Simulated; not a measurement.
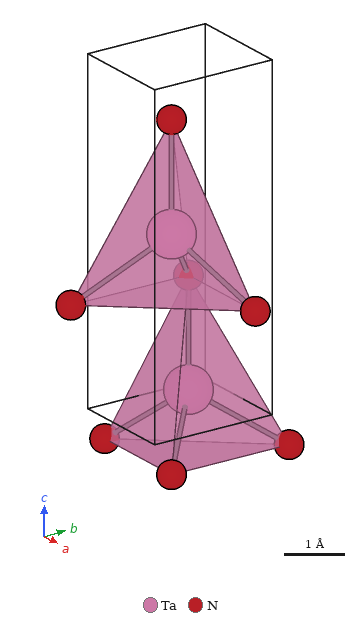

**Figure 1.** The input geometry (polyhedral view of the cell of the calculation, seen slightly off an axis; polyhedra are completed across the faces of the cell).

**Single-point calculation of TaN**

TaN (P6₃mc, 4 atoms in the cell), computed with DFT, r2SCAN, plane waves, PAW, Ueff = 5 eV on Ta d, no spin polarisation.

The structure derives from an entry of the Crystallography Open Database.

**The input**
```yaml
crystal:
  lattice:
    - [3.1338393792, 0.0, 0.0]
    - [-1.5669196896, 2.7139845138, 0.0]
    - [0.0, 0.0, 6.0892218994]
  atoms:
    - { symbol: Ta, position: [0.3333333333, 0.6666666667, 0.0313700747] }
    - { symbol: Ta, position: [0.6666666667, 0.3333333333, 0.5313700747] }
    - { symbol: "N", position: [0.3333333333, 0.6666666667, 0.3536299253] }
    - { symbol: "N", position: [0.6666666667, 0.3333333333, 0.8536299253] }
basis:
  ecutwfc: 500
kpoints:
  mp_grid: { grid: [12, 12, 6] }
hamiltonian:
  xc: r2scan
  hubbard: { sites: [{ species: Ta, l: d, u_eff: 5.0 }], double_counting: fll }
scf:
  occupations: { method: gaussian, width: 0.01 }
  lower_state_search: standard
output:
  forces: true
  eigenvalues: true
  stress: true
```

Run on 1 thread of Intel Xeon @ 2.50GHz (Skylake/Cascade Lake), 32 GiB of memory available, shared host.

Launch command:
```bash
dft run input.yaml --threads 1 --pin off --max-ram 2560MiB --backend cpu --events-out ev --progress --plain --runs-dir out
```

**The program's output**
```
Ta: projections on atomic orbitals take those of the free atom [Kr 4d10 4f14] 5s2 5p6 5d3 6s2, of charge +0.00 (hamiltonian.pseudopotentials.projection_atoms); the dataset's partial waves leave at most 6.0e-5 of an orbital's norm unspanned inside its sphere
N: projections on atomic orbitals take those of the free atom [He] 2s2 2p3, of charge +0.00 (hamiltonian.pseudopotentials.projection_atoms); the dataset's partial waves leave at most 9.3e-9 of an orbital's norm unspanned inside its sphere
Engine: dft, x86_64-unknown-linux-gnu
Pseudopotentials: kind: paw
Pseudopotential: Ta, paw, valence charge 13, recommended cutoff 500 eV (meta_gga), Ta.paw
Pseudopotential: N, paw, valence charge 5, recommended cutoff 500 eV (meta_gga), N.paw
Functional definition: r2SCAN
  parameter k0 = 0.174
  parameter k1 = 0.065
  parameter a1 = 4.9479
  exchange = r2scan_x(k0 = k0, k1 = k1, a1 = a1)
  correlation = r2scan_c
Crystal: 4 atoms, lattice volume = 51.790 Å³
Basis set: ecut = 500 eV, 1319 PW (Γ), exchange–correlation on 96×96×180 points (64 copies of the dense FFT grid, shifted against one another)
Bands: 22, of which v1, the nominal top of the filled ones, is band 18 counted from 1 (17 counted from 0)
Symmetry: 12 space group operations
Space group: P63mc (ITA 186), of the structure as read, at distance tolerance 3.7e-5 Å
k-points: 76 of 864 (time reversal used)
Non-local potential: Ta, projectors of the file, l = 0: 3, l = 1: 2, l = 2: 2, l = 3: 1
Non-local potential: N, projectors of the file, l = 0: 2, l = 1: 2, l = 2: 1
PAW form: soft (Blöchl's): semilocal exchange-correlation on the pseudo side does not see the compensation charge
PAW frozen core: Ta, regenerated for the run's functional (the file was generated under x = pbe(κ = 0.804, μ = 0.2195149727645171), c = pbe(β = 0.06672455060314922))
PAW frozen core: N, regenerated for the run's functional (the file was generated under x = pbe(κ = 0.804, μ = 0.2195149727645171), c = pbe(β = 0.06672455060314922))
PAW one-centre angular grid: Ta, 590 points (default); XC on 160 Gauss nodes
PAW one-centre angular grid: N, 302 points (default); XC on 160 Gauss nodes
Initial density: superposition of atomic densities (chi_scale 0.1, normalization cell, long waves of neutral atoms under a Hubbard term (reshape's long-wave potential 0.00 eV rms, cloud 2.41 Å wide))
Initial wavefunctions: pseudopotential atomic-orbital guess
Functional: x = r2scan, c = r2scan; τ floored in thin density (d = 2e-4 eV/Å³)
SCF iter   1: F=-20648.181147 eV  HF=-20650.622350 eV  |F-HF|=2.44e0  |Δ(HF+E_count)|=         —  Δρ=8.77e-2  dr2=4.43e0  dr2_τ=8.13e-1  ethr=3.10e-3  ⟨swp⟩=6.0  Hψ=8184  notcnv=0
preconditioner: auto → Resta (q_TF=auto, 2.568 Å⁻¹)  ε∞=6.4  [insulator: Δε(μ)=0.215 eV  Ē_g=9.935 eV  σ=0.010 eV  W_gap=1.00  n_scr=22 (ndim 8)  ℏωp=23.1 eV  f_vac=0.000  D(μ)=0.00/eV (n_scr^D=0)  ε∞_Penn≈6.4]
SCF iter   2: F=-20650.575486 eV  HF=-20650.279050 eV  |F-HF|=2.96e-1  |Δ(HF+E_count)|=   3.43e-1  Δρ=3.84e-2  dr2=3.77e-1  dr2_τ=1.90e-1  ethr=3.10e-3  ⟨swp⟩=2.8  Hψ=3790  notcnv=0
SCF iter   3: F=-20650.642841 eV  HF=-20650.562771 eV  |F-HF|=8.01e-2  |Δ(HF+E_count)|=   2.84e-1  Δρ=2.07e-2  dr2=1.28e-1  dr2_τ=7.46e-3  ethr=1.05e-3  ⟨swp⟩=2.1  Hψ=2946  notcnv=0
SCF iter   4: F=-20650.676869 eV  HF=-20650.672924 eV  |F-HF|=3.95e-3  |Δ(HF+E_count)|=   1.10e-1  Δρ=4.09e-3  dr2=7.16e-3  dr2_τ=5.90e-4  ethr=3.56e-4  ⟨swp⟩=2.7  Hψ=3109  notcnv=0
SCF iter   5: F=-20650.679438 eV  HF=-20650.679092 eV  |F-HF|=3.47e-4  |Δ(HF+E_count)|=   6.17e-3  Δρ=1.02e-3  dr2=4.94e-4  dr2_τ=4.92e-5  ethr=1.99e-5  ⟨swp⟩=2.8  Hψ=3221  notcnv=0
SCF iter   6: F=-20650.679644 eV  HF=-20650.679618 eV  |F-HF|=2.61e-5  |Δ(HF+E_count)|=   5.26e-4  Δρ=2.61e-4  dr2=3.35e-5  dr2_τ=1.34e-6  ethr=1.37e-6  ⟨swp⟩=2.2  Hψ=3391  notcnv=0
SCF iter   7: F=-20650.679657 eV  HF=-20650.679655 eV  |F-HF|=1.31e-6  |Δ(HF+E_count)|=   3.79e-5  Δρ=5.03e-5  dr2=1.43e-6  dr2_τ=5.50e-8  ethr=9.31e-8  ⟨swp⟩=2.1  Hψ=2535  notcnv=0
SCF iter   8: F=-20650.679657 eV  HF=-20650.679657 eV  |F-HF|=4.23e-8  |Δ(HF+E_count)|=   1.77e-6  Δρ=1.36e-5  dr2=9.38e-8  dr2_τ=2.03e-9  ethr=2.78e-10  ⟨swp⟩=4.8  Hψ=8529  notcnv=0
SCF 1 converged in 8 iterations: F = -20650.679657 eV  dr2 = 9.38e-8
  greatest PAW one-centre occupation: 0.998 electrons in one spin orbital (limit 2), on the Ta atom at site 1 (counted from 0), in its partial waves of l = 0
SCF converged after 8 iterations
Free energy (F): -20650.679657 eV
Harris-Foulkes:  -20650.679657 eV  (|F-HF|=4.23e-8)
Internal energy: -20650.679657 eV  (E = F + TS)
E sigma→0 (E₀):  -20650.679657 eV
Fermi energy:    16.982548 eV
--- Per-component energies (eV) ---
  E_band       = -267.287322
  E_kinetic    = 998.125178
  E_local      = -1636.106885  (includes V_loc(G=0)·N_el)
  E_nonlocal   = 119.261564
  E_hartree    = 554.562848
  E_xc         = -528.753902
  E_vxc        = -613.151627  (∫ρ·V_xc dr)
  E_hubbard    = 10.909912  (on-site DFT+U / exact-exchange correction)
  E_vhub       = 4.221025  (the Hubbard potential's part of the band-sum identity)
  E_paw        = -17103.917143  (= ΣΔE_a)
  E_vpaw       = -280.421689  (= ΣTr[D̂ρ^β])
  E_aug_tail   = 0.000200  (compensation charges beyond the density's cutoff)
  E_vtau       = 31.656123  (kinetic-family band-sum trace: ∫τ·v_τ [+ j·A + Jᵃ·Aᵃ] dr)
  E_ewald      = -3063.189738
  E_core_change = -1.571690  (= ΣΔE_core)
  E_smearing   = -0.000000  (= −TS)
  E_closure    = -0.000000  (closes the sum)
  Σ components = -20650.679657   (vs F -20650.679657, Δ=0.00e0)
--- Forces (eV/Å), atoms counted from 1 ---
  atom   1  Ta     0.00000000     0.00000000     0.07528293
  atom   2  Ta    -0.00000000    -0.00000000     0.07528293
  atom   3  N      0.00000000    -0.00000000    -0.07545995
  atom   4  N     -0.00000000     0.00000000    -0.07545995
  max |Σ_I F_I| component: 3.54e-4 eV/Å
--- Stress (GPa, compression-positive) ---
        4.494649       0.000000       0.000000
        0.000000       4.494649      -0.000000
        0.000000      -0.000000       8.301863
  P = ⅓ Tr σ = 5.7637 GPa (57.637 kbar)
--- Band table (eV; the first three rows and the last of 76) ---
  k-point 0: bands = ["-54.3714", "-54.3543", "-20.6058", "-20.2499", "-19.9582", "-19.9582", "-19.9285", "-19.9285", "-1.2867", "0.3248", "8.9921", "9.3424", "11.1995", "11.1995", "12.1133", "12.1133", "15.8081", "15.8778", "17.7607", "17.7607", "19.5747", "19.5747"]
  k-point 1: bands = ["-54.3705", "-54.3557", "-20.5827", "-20.2746", "-19.9562", "-19.9562", "-19.9305", "-19.9305", "-1.1834", "0.2134", "8.9503", "9.2636", "11.2501", "11.2501", "12.0381", "12.0381", "15.9963", "16.1357", "17.8574", "17.8574", "19.3857", "19.3857"]
  k-point 2: bands = ["-54.3678", "-54.3592", "-20.5191", "-20.3412", "-19.9508", "-19.9508", "-19.9359", "-19.9359", "-0.8973", "-0.0897", "8.8972", "9.0889", "11.3944", "11.3944", "11.8456", "11.8456", "16.4397", "16.6424", "18.1319", "18.1319", "18.9911", "18.9911"]
  k-point 75: bands = ["-54.3242", "-54.3242", "-20.4335", "-20.4335", "-20.3046", "-20.3046", "-20.2582", "-20.2582", "0.4354", "0.4354", "10.1196", "10.1196", "10.3755", "10.3755", "12.0951", "12.0951", "15.7524", "15.7524", "18.2554", "18.2554", "20.0049", "20.0049"]
Occupation matrices written to [file]
```

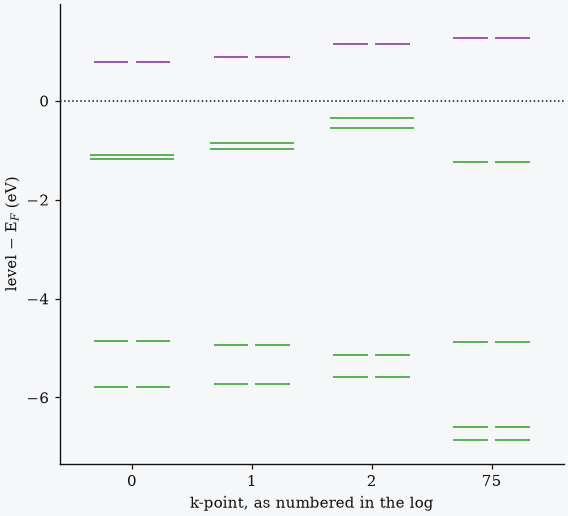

**Figure 2.** Kohn–Sham levels near the Fermi level (dotted) at the few k-points that the log prints; levels within 0.02 eV of each other stand side by side. Among these points the highest filled and lowest empty levels are 1.12 eV apart; the gap on the full mesh, 0.25 eV, has an edge at a point that isn't printed.

**Results in brief**

| quantity | value |
| --- | --- |
| outcome | converged |
| space group (tolerance 0.01 Å) | P6₃mc (186) |
| electrons treated | 36 |
| free energy | −20650.6797 eV |
| Fermi energy | 16.983 eV |
| gap on the k-point mesh | 0.25 eV |
| pressure | 5.76 GPa |
| largest force (length of the vector) | 0.075 eV/Å |
| wall time | 22 s |
| peak memory | 0.64 GiB |

Settings chosen away from the usual ones: hamiltonian.hubbard set to {"sites": [{"species": "Ta", "l": "d", "u_eff": 5.0}], "double_counting": "fll"}; scf.lower_state_search set to standard. Spin–orbit coupling is left out, which matters for Ta.
